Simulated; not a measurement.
# CuCO3: which magnetic order is lowest, part 2 of 2

Does CuCO3 prefer parallel or opposed moments?

Plane-wave spin-polarised DFT; first run at PBEsol; each input names its own settings.

So far, largest site moment (μB): step 2 (order 1, typed as ferro +) 0.471; step 3 (run 2 (antiferro q=(0,0,1/2) +−)) 0.451.

In doubt: couplings from runs with rigid moments are approximate, which bears on exchange couplings and what follows from them.

**4. Order 3, typed as antiferro q=(0,1/2,0) +−**

Level of this step: PBEsol; plane-wave spin-polarised DFT, collinear, default PAW files, self-consistent single point.

The density is converged from the given moments; the state reached depends on that start.

This order needs a doubled cell of 10 atoms.

This run holds the same structure in another cell (b 4.641 → 9.283 Å, c 6.183 → 3.092 Å).

File input.yaml:

```yaml
crystal:
  lattice:
    - [3.966388, -2.410504, 0.0]
    - [7.932776, 4.821008, 0.0]
    - [-0.483072, 0.0, 3.053562]
  atoms:
    - { symbol: Cu, position: [0.436546, 0.218273, 0.462106], spin: 1.0 }
    - { symbol: Cu, position: [0.436546, 0.718273, 0.462106], spin: -1.0 }
    - { symbol: C, position: [0.021464, 0.010732, 0.110588] }
    - { symbol: C, position: [0.021464, 0.510732, 0.110588] }
    - { symbol: O, position: [0.70691, 0.0858235, 0.977615] }
    - { symbol: O, position: [0.70691, 0.5858235, 0.977615] }
    - { symbol: O, position: [0.171647, 0.353455, 0.977615] }
    - { symbol: O, position: [0.171647, 0.853455, 0.977615] }
    - { symbol: O, position: [0.153434, 0.076717, 0.387078] }
    - { symbol: O, position: [0.153434, 0.576717, 0.387078] }
magnetization:
  spin_polarized: true
kpoints:
  mp_grid: { grid: [8, 4, 10] }
hamiltonian:
  xc: pbesol
scf:
  occupations: { method: fermi_dirac, width: 0.1 }
  lower_state_search: "off"
checkpoint:
  write: ground.run
  compress: false
  write_wavefunctions: false
  write_every: 100000
```

Started as:

```bash
$ dft run input.yaml --threads 4 --pin off --max-ram 8192MiB --backend cpu --events-out ev --progress --plain --runs-dir out
```

Numbers of over 12 decimals in the logs are rounded to 6 here.

The program printed:

```text
[...]
Crystal: 10 atoms, lattice volume = 116.780 Å³
Basis set: ecut = 420 eV, 2277 PW (Γ)
Bands: 52, of which v1, the nominal top of the filled ones, is band 41 counted from 1 (40 counted from 0)
Symmetry: 1 space group operations
[...]
k-points: 164 of 320 (time reversal used)
[...]
Starting moments: Σ|m| = 2 μB on 2 of 10 sites
[...]
Per-site moments (μB) at R_I (Å): [(0.505596, 0.816588), (-0.505596, 0.816588), (-0.000465111, 0.513056), (0.000465111, 0.513056), (0.069672, 0.548059), (-0.069672, 0.548059), (0.068016, 0.548059), (-0.068016, 0.548059), (0.00234554, 0.513056), (-0.00234554, 0.513056)]
Free energy (F): -17029.918759 eV
[...]
Internal energy: -17029.839790 eV  (E = F + TS)
E sigma→0 (E₀):  -17029.879275 eV
Entropy (-TS):   -0.078969 eV (-7.897 meV/atom)
Fermi energy:    4.712428 eV
[...]
[key lines of the parts left out:]
SCF converged after 18 iterations
Magnetization: 0.0000 μB (41.0000 up, 41.0000 down)
```

The job ended after 27 s (4 threads of Intel Xeon 6975P-C (Granite Rapids), shared host; peak memory 1.3 GiB).

Site moment by atom:

| atom | site moment (μB) |
| --- | --- |
| Cu1 | 0.506 |
| Cu2 | -0.506 |
| C3 | 0.000 |
| C4 | 0.000 |
| O5 | 0.070 |
| O6 | -0.070 |
| O7 | 0.068 |
| O8 | -0.068 |
| O9 | 0.002 |
| O10 | -0.002 |

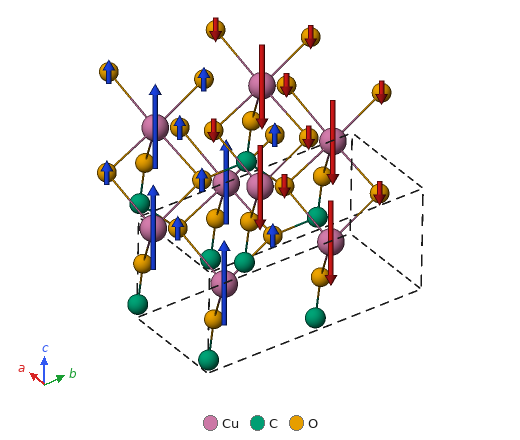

Site moment as arrows, the longest 0.506 μB. Up and down stand for the sign. Arrows give size and sign along the axis of quantisation, drawn up and down the page. Each arrow also spans its atom, so small moments look longer than they are. The two directions have two colours. 2×1×2 cells are drawn.

The run ends antiferromagnetic, with moments up to 0.506 μB, 4.86 meV an atom below the first run in free energy.

**5. Order 4, typed as antiferro q=(1/2,1/2,0) +−**

The density is converged from the given moments; the state reached depends on that start.

The cell is doubled to 10 atoms to hold this order.

This run holds the same structure in another cell (a 4.641 → 9.283 Å, b 9.283 → 7.933 Å, α 97.7 → 99.0°, γ 62.6 → 31.3°).

input.yaml, the sections that differ from step 4:

```yaml
crystal:
  lattice:
    - [7.932776, -4.821008, 0.0]
    - [7.932776, 0.0, 0.0]
    - [-0.483072, 0.0, 3.053562]
  atoms:
    - { symbol: Cu, position: [0.0, 0.436546, 0.462106], spin: 1.0 }
    - { symbol: Cu, position: [0.5, 0.436546, 0.462106], spin: -1.0 }
    - { symbol: C, position: [0.0, 0.021464, 0.110588] }
    - { symbol: C, position: [0.5, 0.021464, 0.110588] }
    - { symbol: O, position: [0.2676315, 0.171647, 0.977615] }
    - { symbol: O, position: [0.7676315, 0.171647, 0.977615] }
    - { symbol: O, position: [0.7323685, 0.70691, 0.977615] }
    - { symbol: O, position: [0.2323685, 0.70691, 0.977615] }
    - { symbol: O, position: [0.0, 0.153434, 0.387078] }
    - { symbol: O, position: [0.5, 0.153434, 0.387078] }
kpoints:
  mp_grid: { grid: [4, 8, 10] }
# magnetization, hamiltonian, scf, checkpoint: as in step 4
```

The program printed:

```text
[...]
Crystal: 10 atoms, lattice volume = 116.780 Å³
Basis set: ecut = 420 eV, 2279 PW (Γ)
Bands: 52, of which v1, the nominal top of the filled ones, is band 41 counted from 1 (40 counted from 0)
Symmetry: 2 space group operations
[...]
k-points: 106 of 320 (time reversal used)
[...]
Starting moments: Σ|m| = 2 μB on 2 of 10 sites
[...]
Per-site moments (μB) at R_I (Å): [(0.412130, 0.816588), (-0.412130, 0.816588), (-0.000892499, 0.513056), (0.000892499, 0.513056), (0.068716, 0.548059), (-0.068716, 0.548059), (0.068716, 0.548059), (-0.068716, 0.548059), (-0.018226, 0.513056), (0.018226, 0.513056)]
Free energy (F): -17029.857898 eV
[...]
Internal energy: -17029.722236 eV  (E = F + TS)
E sigma→0 (E₀):  -17029.790067 eV
Entropy (-TS):   -0.135663 eV (-13.566 meV/atom)
Fermi energy:    4.692520 eV
[...]
[key lines of the parts left out:]
SCF converged after 28 iterations
Magnetization: 0.0000 μB (41.0000 up, 41.0000 down)
```

The job ended after 20 s (4 threads; peak memory 1.1 GiB; 79 s of CPU time).

The run ends antiferromagnetic, with moments up to 0.412 μB, 1.23 meV an atom above the first run in free energy.

**6. Ranking**

Lowest of the starts tried; no proof of the ground state. Ranking, by row:

| typed order | final state | order kept | energy over the lowest (meV an atom) | energy (meV a magnetic atom) | largest moment (μB) | net moment (μB a cell) | atoms |
| --- | --- | --- | --- | --- | --- | --- | --- |
| antiferro q=(0,1/2,0) +- | antiferromagnetic | yes | 0 | 0 | 0.506 | 0 | 10 |
| ferro + | ferromagnetic | yes | 4.856 | 24.28 | 0.471 | 0.74 | 5 |
| antiferro q=(0,0,1/2) +- | antiferromagnetic | yes | 5.912 | 29.56 | 0.451 | 0 | 10 |
| antiferro q=(1/2,1/2,0) +- | antiferromagnetic | yes | 6.086 | 30.43 | 0.412 | 0 | 10 |

**7. Do the couplings give these energies?**

Couplings from a run on the lowest state (rigid moments), the nearest shells, then any above a tenth of the largest J:

| pair | distance (Å) | mean J (meV) | range within the shell (meV) |
| --- | --- | --- | --- |
| Cu–Cu | 3.09 | -2.52 | 0 |
| Cu–Cu | 4.64 | 0.188 | 0.011 |
| Cu–Cu | 4.82 | -6.50 | 0 |
| Cu–Cu | 5.22 | 0.323 | 0.0052 |
| Cu–Cu | 5.73 | 0.279 | 0 |
| Cu–Cu | 5.91 | 0.0322 | 0 |
| Cu–Cu | 6.18 | 0.0519 | 0 |
| Cu–Cu | 7.22 | -0.00487 | 0 |

With E = −Σ J e·e over ordered pairs, summed pair by pair out to 11.82 Å, the orders cost (meV a magnetic atom):

| typed order | self-consistent | from the couplings |
| --- | --- | --- |
| antiferro q=(0,1/2,0) +- | 0.0 | 0.0 |
| ferro + | 24.3 | 21.9 |
| antiferro q=(0,0,1/2) +- | 29.6 | 15.7 |
| antiferro q=(1/2,1/2,0) +- | 30.4 | 25.7 |

**8. Outcome**

```
lowest state found                : antiferromagnetic (typed antiferro q=(0,1/2,0) +−)
largest site moment in that state : 0.506 μB
net moment a cell in that state   : 0 μB
next state                        : ferromagnetic, 24.3 meV a magnetic atom higher
```

What this shows: Of the runs that finished, the antiferromagnetic state from the start «antiferro q=(0,1/2,0) +−» lies lowest, with moments up to 0.506 μB, 24 meV a magnetic atom below the next, a ferromagnetic state. A coupling run on the lowest state with moments reads a negative rotation (-26 meV a cell at q = (0.12, 0.25, -0.50) of its cell, a point of a coarse mesh), so another order, collinear or not, may lie lower; for orders in the ranking the self-consistent energies outweigh this reading. The couplings rank the orders otherwise than the self-consistent runs; why was not tested. These are free energies at a smearing of 0.1 eV; extrapolated to zero width the step to the next state is 35.0 meV a magnetic atom.

To bear in mind: Only free energies at a smearing of 0.1 eV are compared; with states at the Fermi level the differences shift at zero width. Only 4 distinct end states were reached, which is no proof of the ground state: further patterns and wavevectors are not in the ranking. The cell is a computed entry of a database, at its computed volume; whether it is the phase that this substance takes at low temperature was not checked, so the results belong to this structure alone. The program's own search for lower states was off in the run that this rests on.

[Logs and program files are shortened in this print: banners, set-up blocks, solver, clock and traceback lines can be left out without a mark of their own.]

[Logs are printed without paths, hosts, clocks, repeated set-up lines and the standing remarks that a program may print on its own settings, such as how far it seeks lower states.]

[Hosts, paths, dates, database ids (printed as entryN), source tags and the programs' standing remarks are cut or masked in the printed files.]

[Where a cell is said to come from a database of computed structures, the database is the Materials Project.]
